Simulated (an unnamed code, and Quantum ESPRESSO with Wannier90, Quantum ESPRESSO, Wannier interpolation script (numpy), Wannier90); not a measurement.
# BaHg: Hall conductivities by two programs

Aim: run one cell of BaHg through two programs and see how far the Hall conductivities agree.

Method: PBEsol, plane waves, spinors with spin–orbit coupling; Wannier interpolation on the unnamed code's states, and Quantum ESPRESSO with Wannier90.

### 1. The structure

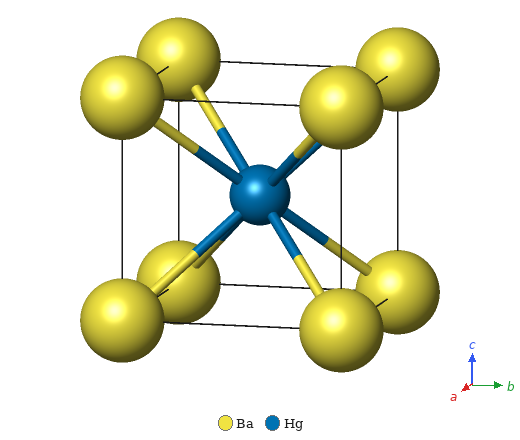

Start, viewed slightly off an axis; barium yellow, mercury blue. Some periodic images of atoms are drawn too.

The cell is taken from the Materials Project. The cell comes from a database of computed structures and need not be a phase that has been made.

### 2. The state with spin–orbit coupling, the unnamed code

A spin Hall current needs spin–orbit coupling here, so the states are spinors from the start. The run fixes the density and the energy scale for the windows of the Wannier step. A path through the zone is solved too, as a test for the model.

Contents of input.yaml:

```yaml
crystal:
  lattice:
    - [4.17876004, 0.0, 0.0]
    - [0.0, 4.17876004, 0.0]
    - [0.0, 0.0, 4.17876004]
  atoms:
    - { symbol: Ba, position: [0.0, 0.0, 0.0] }
    - { symbol: Hg, position: [0.5, 0.5, 0.5] }
kpoints:
  mp_grid: { grid: [5, 5, 5] }
  band_path:
    path:
      - [0.0, 0.0, 0.0]
      - [0.0, 0.5, 0.0]
      - [0.5, 0.5, 0.0]
      - [0.0, 0.0, 0.0]
      - [0.5, 0.5, 0.5]
      - [0.0, 0.5, 0.0]
    npoints: 15
scf:
  occupations: { method: fermi_dirac, width: 0.05 }
  n_extra_bands: 24
  max_iter: 120
  mixing: { algorithm: anderson, beta: 0.5 }
hamiltonian:
  xc: pbesol
magnetization:
  noncollinear: true
  spin_orbit: true
output:
  write_bands: true
  eigenvalues: true
checkpoint:
  write: ck
```

On the command line:

```console
dft run input.yaml --threads 2 --pin off --max-ram 6144MiB --backend cpu --events-out ev --progress --plain --runs-dir out
```

Numbers of over 12 decimals in the logs are rounded to 6 here.

The log of the run:

```text
scf.n_extra_bands = 24 over 30 filled bands (N_el = 30.0): the run solves 54 bands
Engine: dft, aarch64-unknown-linux-gnu
Pseudopotentials: kind: paw_fr
Pseudopotential: Ba, paw_fr, valence charge 10, recommended cutoff 420 eV (normal), Ba.paw#standard-fr
Pseudopotential: Hg, paw_fr, valence charge 20, recommended cutoff 420 eV (normal), Hg.paw#standard-fr
Functional definition: PBEsol
[...]
k-point 0: bands = [... 26 lower, 3.8835, 3.8835, 10.8161, 10.8161, 10.8161, 10.8161, 12.6580, 12.6580, ... 20 higher]
  k-point 1: bands = [... 26 lower, 4.3558, 4.3558, 10.2870, 10.2870, 10.8581, 10.8581, 12.1631, 12.1631, ... 20 higher]
  k-point 2: bands = [... 26 lower, 5.4513, 5.4513, 8.4148, 8.4148, 10.9338, 10.9338, 11.4476, 11.4476, ... 20 higher]
  k-point 9: bands = [... 26 lower, 6.3483, 6.3483, 8.8402, 8.8402, 9.2713, 9.2713, 10.1046, 10.1046, ... 20 higher]
[key lines of the parts left out:]
SCF converged after 11 iterations
Magnetization: |M| = 0.0000 μB,  M = (+0.0000, +0.0000, +0.0000) μB
Free energy (F): -19576.301732 eV
Fermi energy:    10.010552 eV
```

The job ended after 31 s (2 threads of Arm Neoverse V1, shared host; peak memory 0.6 GiB; 62 s of CPU time).

Read from the output:

```yaml
fermi_energy: 10.01 eV
```

The run, held to time reversal, converged; its Fermi energy lies at 10.01 eV on this program's zero.

### 3. Overlaps and projections

Hall sums need up to millions of k-points, far too many to solve directly. Wannier functions carry the Hamiltonian from a coarse mesh to any point. States in the frozen window are kept exactly on the mesh, and the wide outer window gives the s and p orbitals states to project on.

Trial orbitals: Ba 6s, Ba 6p, Ba 5d, Hg 6s, Hg 6p and Hg 5d (36 spinor functions). The windows are counted from the Fermi energy of the run before: outer to 23.0 eV above it, frozen to 3.0 eV.

input.yaml, the sections that differ from step 2:

```yaml
kpoints:
  mp_grid: { grid: [5, 5, 5] }
checkpoint:
  read: ck
output:
  wannier:
    kmesh: [4, 4, 4]
    projections:
      - { species: Ba, l: s, shell: 6 }
      - { species: Ba, l: p, shell: 6 }
      - { species: Ba, l: d, shell: 5 }
      - { species: Hg, l: s, shell: 6 }
      - { species: Hg, l: p, shell: 6 }
      - { species: Hg, l: d, shell: 5 }
    seedname: w
    disentanglement: { window: [1.73, 33.01], frozen_window: [1.73, 13.01] }
# crystal, scf, hamiltonian, magnetization: as in step 2
```

The log of the run:

```text
Ba: the file doesn't list 5d, so it is added from the neutral free atom; the dataset's partial waves leave at most 2.6e-5 of an orbital's norm unspanned inside its sphere
Ba: the file doesn't list 6p, so it is added from the neutral free atom; the dataset's partial waves leave at most 7.6e-5 of an orbital's norm unspanned inside its sphere
[...]
k-point 0: bands = [... 26 lower, 3.8835, 3.8835, 10.8161, 10.8161, 10.8161, 10.8161, 12.6580, 12.6580, ... 20 higher]
  k-point 1: bands = [... 26 lower, 4.3558, 4.3558, 10.2870, 10.2870, 10.8581, 10.8581, 12.1631, 12.1631, ... 20 higher]
  k-point 2: bands = [... 26 lower, 5.4512, 5.4512, 8.4148, 8.4148, 10.9338, 10.9338, 11.4476, 11.4476, ... 20 higher]
  k-point 9: bands = [... 26 lower, 6.3483, 6.3483, 8.8402, 8.8402, 9.2713, 9.2713, 10.1046, 10.1046, ... 20 higher]
[key lines of the parts left out:]
SCF converged after 2 iterations
Magnetization: |M| = 0.0000 μB,  M = (+0.0000, +0.0000, +0.0000) μB
Free energy (F): -19576.301732 eV
Fermi energy:    10.010544 eV
```

Elapsed: 53 s, on 2 threads; peak memory 0.9 GiB.

The run warns that some states missed the solver's threshold; the test on the path below shows whether that reached the model.

The run wrote the overlaps, projections and energies for the next step.

### 4. Interpolation on dense meshes

The spin Berry curvature peaks sharply where spin–orbit coupling splits states near the Fermi energy, so the sum is repeated on finer meshes, and a temperature smooths the occupation step.

A script picks the subspace from the projections, lowers the spread by a short descent, and takes spin and orbital operators from the orthonormalised projections. Pairs of states closer than 0.02 eV are damped in the spin and orbital sums (the key broadening serves the optics alone). Meshes are rounded to multiples of the Wannier mesh, and the results are averaged over the point group, which imposes its zeros and equalities. The tops of the windows are set anew from the energies on the Wannier mesh. 

Contents of berry.in:

```
seed = w
model = projections
fermi_energy = 10.01055
temperature = 300
threads = 2
electrons = 14
meshes = 24 24 24  52 52 52  76 76 76
reduce_mesh = true
outer_window = 1.73 31.08
frozen_window = 1.73 13.01
subspace_iterations = 15
spread_steps = 150
start = atomic
broadening = 0.05
bands_file = bands.tsv
path = 0 0 0  0 0.5 0  0.5 0.5 0  0 0 0  0.5 0.5 0.5  0 0.5 0
check_window = 1.5
```

On the command line:

```console
python berry.py berry.in
```

The log of the run:

```text
Wannier interpolation of Berry-phase quantities

 bands 96, functions 36, k-points 64 (4 4 4), neighbours 6
 states in the outer window: 70 to 76; frozen: 18 to 22
 subspace: Omega_I = 56.3200 A^2 after 15 iterations; least singular value of the projections 5.39e-02; spread descent 39 steps; share on the trial orbitals 0.9876
 total spread 87.6020 A^2
   n      centre (A)                     spread (A^2)
   1    0.0000    0.0000    0.0000     3.3076
   2    0.0000    0.0000    0.0000     3.3076
   3    0.0000    0.0000    0.0000     4.5393
   4    0.0000    0.0000    0.0000     4.5393
   5    0.0000    0.0000    0.0000     4.5394
   6    0.0001    0.0000    0.0000     4.5394
[...]
sums are averaged over 96 operations of the point group (48 with time reversal)
 Fermi level of the model for 14 electrons at 300 K: 9.9129 eV (-98 meV from the typed one)

 bands on the path within 1.5 eV of the Fermi level: miss against the run's own, r.m.s. 32.4 meV, largest 110 meV (696 levels)
 model ready after 11 s

 anomalous Hall conductivity at the Fermi level (S/cm)
   mesh            T = 0: yz          zx          xy    |  T: yz          zx          xy       seconds   points summed
   24   24   24          0.0         0.0         0.0  |         0.0         0.0         0.0      19.8     13824
   52   52   52          0.0         0.0         0.0  |         0.0         0.0         0.0       8.1      5376
   76   76   76          0.0         0.0         0.0  |         0.0         0.0         0.0      20.4     14080
 mesh 24 24 24: spin Hall z:xy x:yz y:zx      63.0      63.0      63.0; orbital    1347.7    1347.7    1347.7; Nernst   0.000   0.000   0.000
 mesh 52 52 52: spin Hall z:xy x:yz y:zx      63.3      63.3      63.3; orbital    1348.2    1348.2    1348.2; Nernst   0.000   0.000   0.000
 mesh 76 76 76: spin Hall z:xy x:yz y:zx      63.2      63.2      63.2; orbital    1347.7    1347.7    1347.7; Nernst   0.000   0.000   0.000
 largest part removed by the averaging on the shifted mesh 24 24 24 (noise of model and mesh): ahc 0, shc 2, ohc 3

 at the Fermi level, T = 300 K: states below 13.999, density of states 1.346 /eV a cell
[...]
plasma energies xx yy zz (eV):    4.298    4.298    4.298
[...]
spin Hall conductivity ((hbar/e) S/cm); rows current, columns field
   x         0.0        0.0        0.0
             0.0        0.0       63.2
             0.0      -63.2        0.0
   y         0.0        0.0      -63.2
             0.0        0.0        0.0
            63.2        0.0        0.0
   z         0.0       63.2        0.0
           -63.2        0.0        0.0
             0.0        0.0        0.0
 orbital (atom-centred) Hall conductivity ((hbar/e) S/cm); rows current, columns field
   x         0.0        0.0        0.0
             0.0        0.0     1347.7
             0.0    -1347.7        0.0
   y         0.0        0.0    -1347.7
             0.0        0.0        0.0
          1347.7        0.0        0.0
   z         0.0     1347.7        0.0
         -1347.7        0.0        0.0
             0.0        0.0        0.0
[...]
done after 60 s
```

It took 60 s on 2 threads; peak memory 0.33 GiB; 1.9 min of CPU time.

Counting electrons on the dense mesh moves the Fermi energy by -98 meV from the typed one; the mesh and smearing of the self-consistent run and the miss of the model all enter. All sums of the script use the moved value.

The model follows the run's bands within 1.5 eV of the Fermi energy to 32 meV r.m.s. and 110 meV at worst, inside the 50 and 400 meV that were set as limits.

On the meshes from coarse to fine the spin Hall component z:xy at 300 K reads 63, 63 and 63 (hbar/e) S/cm. The last step changes it by under 1 %, so at the Fermi energy the sum has settled for this model.

T = 300 K, mesh [76, 76, 76]. Spin Hall conductivity, z:xy = x:yz = y:zx against shift of the Fermi energy, zero at the neutral filling:

```csv
shift of the Fermi energy (eV),"spin Hall conductivity, z:xy = x:yz = y:zx ((hbar/e) S/cm)"
-1.4,6.40
-1.2,35.3
-1.0,53.4
-0.8,0.9
-0.6,-17.1
-0.4,-6
-0.2,28.8
0.0,63.2
0.2,101
0.4,163
0.6,273
0.8,234
1.0,-48
1.2,-1.50
1.4,19.9
```

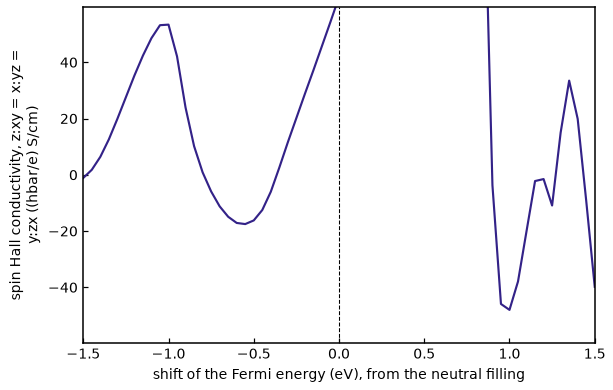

Spin Hall conductivity, z:xy = x:yz = y:zx, plotted against shift of the Fermi energy.

### 5. Self-consistent run, Quantum ESPRESSO

The second program starts from the same cell.

Contents of scf.in:

```
&control
  calculation = 'scf', prefix = 'w', outdir = './tmp', pseudo_dir = './pseudo'
/
&system
  ibrav = 0, nat = 2, ntyp = 2
  ecutwfc = 45
  occupations = 'smearing', smearing = 'fd', degauss = 0.003675
  nbnd = 55
  noncolin = .true., lspinorb = .true.
/
&electrons
  conv_thr = 1e-09, mixing_beta = 0.4, mixing_mode = 'TF', electron_maxstep = 100
/
CELL_PARAMETERS angstrom
 4.17876004 0.00000000 0.00000000
 0.00000000 4.17876004 0.00000000
 0.00000000 0.00000000 4.17876004
ATOMIC_SPECIES
 Ba 1.0 Ba.upf
 Hg 1.0 Hg.upf
ATOMIC_POSITIONS crystal
 Ba 0.00000000 0.00000000 0.00000000
 Hg 0.50000000 0.50000000 0.50000000
K_POINTS automatic
 5 5 5 0 0 0
```

On the command line:

```console
OMP_NUM_THREADS=1 mpirun -n 2 pw.x -nk 2 -in scf.in > scf.out
```

The log of the run:

```text
[excerpt: banner, timings and solver notes left out]
Program PWSCF v.7.5 starts
     bravais-lattice index     =            0
     lattice parameter (alat)  =       7.8967  a.u.
     unit-cell volume          =     492.4236 (a.u.)^3
     number of atoms/cell      =            2
     number of atomic types    =            2
     number of electrons       =        30.00
     number of Kohn-Sham states=           55
[...]
Called by electrons:
     Called by c_bands:
     Called by *egterg:
     Called by h_psi:
     General routines
     Parallel routines
=------------------------------------------------------------------------------=
   JOB DONE.
=------------------------------------------------------------------------------=
=------------------------------------------------------------------------------=
   JOB DONE.
=------------------------------------------------------------------------------=
[key lines of the parts left out:]
!    total energy              =    -389.86194034 Ry
the Fermi energy is    10.0692 ev
convergence has been achieved in  10 iterations
```

Read from the output:

```
Fermi energy : 10.07 eV
```

The run, held to time reversal, converged; its Fermi energy lies at 10.07 eV on this program's zero.

### 6. States on the Wannier mesh

This interface needs every point of a uniform mesh, without symmetry, and many empty states for the outer window.

Contents of nscf.in:

```
&control
  calculation = 'nscf', prefix = 'w', outdir = './tmp', pseudo_dir = './pseudo', verbosity = 'low'
/
&system
  ibrav = 0, nat = 2, ntyp = 2
  ecutwfc = 45
  occupations = 'smearing', smearing = 'fd', degauss = 0.003675
  nbnd = 90
  noncolin = .true., lspinorb = .true.
  nosym = .true., noinv = .true.
/
&electrons
  conv_thr = 1e-09, mixing_beta = 0.4, mixing_mode = 'TF', electron_maxstep = 100, diago_full_acc = .true.
/
CELL_PARAMETERS angstrom
 4.17876004 0.00000000 0.00000000
 0.00000000 4.17876004 0.00000000
 0.00000000 0.00000000 4.17876004
ATOMIC_SPECIES
 Ba 1.0 Ba.upf
 Hg 1.0 Hg.upf
ATOMIC_POSITIONS crystal
 Ba 0.00000000 0.00000000 0.00000000
 Hg 0.50000000 0.50000000 0.50000000
K_POINTS crystal
64
 0.0000000000 0.0000000000 0.0000000000 0.01562500
 0.0000000000 0.0000000000 0.2500000000 0.01562500
 0.0000000000 0.0000000000 0.5000000000 0.01562500
 ... (the rest of the uniform mesh)
```

On the command line:

```console
OMP_NUM_THREADS=1 mpirun -n 2 pw.x -nk 2 -in nscf.in > nscf.out
```

The log of the run:

```text
[excerpt: banner, timings and solver notes left out]
[banner, memory and clock lines left out]
     bravais-lattice index     =            0
     lattice parameter (alat)  =       7.8967  a.u.
     unit-cell volume          =     492.4236 (a.u.)^3
     number of atoms/cell      =            2
     number of atomic types    =            2
     number of electrons       =        30.00
     number of Kohn-Sham states=           90
     kinetic-energy cutoff     =      45.0000  Ry
     charge density cutoff     =     180.0000  Ry
[...]
22.6683  22.6683  24.8650  24.8650  25.2725  25.2725  25.7789  25.7789
    26.3615  26.3615  27.3383  27.3383  27.3887  27.3887  28.0868  28.0868
    29.9952  29.9952  30.0141  30.0141  31.8198  31.8198  31.9690  31.9690
    32.7395  32.7395  33.5010  33.5010  34.1152  34.1152  34.4040  34.4040
    35.3049  35.3049
     the Fermi energy is     9.9825 ev
     (compare with:    10.0692 eV, computed in scf)
     XML data file, pseudopotentials, collected wavefunctions
```

### 7. The interface to Wannier90

Overlaps between neighbouring points give spreads and the position operator; the spin matrices serve the spin current.

Contents of pw2wan.in:

```
&inputpp
  outdir = './tmp', prefix = 'w', seedname = 'w'
  write_mmn = .true., write_amn = .true., write_spn = .true., spn_formatted = .true.
/
```

On the command line:

```console
OMP_NUM_THREADS=1 mpirun -n 2 pw2wannier90.x -in pw2wan.in > pw2wannier90.out
```

The log of the run:

```text
[excerpt: banner, timings and solver notes left out]
[banner, memory and clock lines left out]
     Reading nscf_save data
     ./tmp/w.save/
     IMPORTANT: XC functional enforced from input :
     Exchange-correlation= PBESOL
                           (   1   4  10   8   0   0   0)
     Any further DFT definition will be discarded
     Please, verify this is what you really want
     Reading collected, re-writing distributed wavefunctions
      Spin CASE ( non-collinear )
  Wannier mode is: standalone
  -----------------
  *** Reading nnkp
  -----------------
[...]
0.000000    0.000000    0.000000  1  1  1    1.000000
[... cut ...]
  *** Compute  A projections
  Number of local k points =       64
  AMN calculated
  ---------------
  *** Compute  M
  ---------------
  Number of local k points =       64
  MMN calculated
  ------------------
  *** Compute  Spin
  ------------------
  Number of local k points =       64
  SPIN calculated
  *** Orbital terms are not computed
  *** SHC terms are not computed
  ----------------
  *** Write bands
  ----------------
  *** Plot info is not printed
  *** Parity info is not printed
  ------------
  *** Stop pp
  ------------
     Internal routines:
     Internal routines:
```

### 8. Wannier90

The subspace is chosen for smoothness across the zone with the frozen states kept; with no localisation steps the functions are the projections of the trial orbitals on that subspace.

Contents of w.win:

```
num_wann = 36
num_bands = 74
exclude_bands = 1-16
dis_win_max = 33.8
dis_froz_max = 13.07
dis_num_iter = 100
dis_conv_tol = 1e-7
dis_mix_ratio = 0.8
num_iter = 0
conv_tol = 1e-6
conv_window = 4
num_print_cycles = 50
guiding_centres = true
spinors = true
spn_formatted = true
write_u_matrices = true
begin projections
f=0.000000,0.000000,0.000000:s;p;d
f=0.500000,0.500000,0.500000:s;p;d
end projections
begin unit_cell_cart
ang
 4.17876004 0.00000000 0.00000000
 0.00000000 4.17876004 0.00000000
 0.00000000 0.00000000 4.17876004
end unit_cell_cart
begin atoms_frac
Ba 0.00000000 0.00000000 0.00000000
Hg 0.50000000 0.50000000 0.50000000
end atoms_frac
mp_grid = 4 4 4
begin kpoints
 0.0000000000 0.0000000000 0.0000000000
 0.0000000000 0.0000000000 0.2500000000
 0.0000000000 0.0000000000 0.5000000000
 ... (the rest of the uniform mesh)
end kpoints
```

On the command line:

```console
OMP_NUM_THREADS=1 mpirun -n 2 wannier90.x w > wannier90.out
```

The log of the run:

```text
[excerpt: banners, tables of k-points and intermediate centres left out]
                                    SYSTEM
                                    ------
                              Lattice Vectors (Ang)
                    a_1     4.178760   0.000000   0.000000
                    a_2     0.000000   4.178760   0.000000
                    a_3     0.000000   0.000000   4.178760
                   Unit Cell Volume:      72.96966  (Ang^3)
                        Reciprocal-Space Vectors (Ang^-1)
                    b_1     1.503600   0.000000   0.000000
[...]
 All done: wannier90 exiting
```

Wannier90's subspace iteration was stopped at its cap, which is common practice; the check of the interpolation is the first test of the model.

This step gave:

* gauge-invariant spread: 52.24 Å²
* diagonal spread: 0.02149 Å²
* off-diagonal spread: 36.99 Å²
* total spread: 89.25 Å²

Interpolated by postw90 (geninterp) along a path through the zone, the model misses the run's bands near the Fermi energy by 20 meV r.m.s. (85 meV at most).

(Part 1 of 2 ends here.)

[Logs and program files are shortened in this print: banners, set-up blocks, solver, clock and traceback lines can be left out without a mark of their own.]

[Logs are printed without paths, hosts, clocks, repeated set-up lines and the standing remarks that a program may print on its own settings, such as how far it seeks lower states.]

[Hosts, paths, dates, database ids (printed as entryN), source tags and the programs' standing remarks are cut or masked in the printed files.]

[Where a cell is said to come from a database of computed structures, the database is the Materials Project.]

[Lattice constants of own cells that a recipe calls measured were typed without a cited source.]
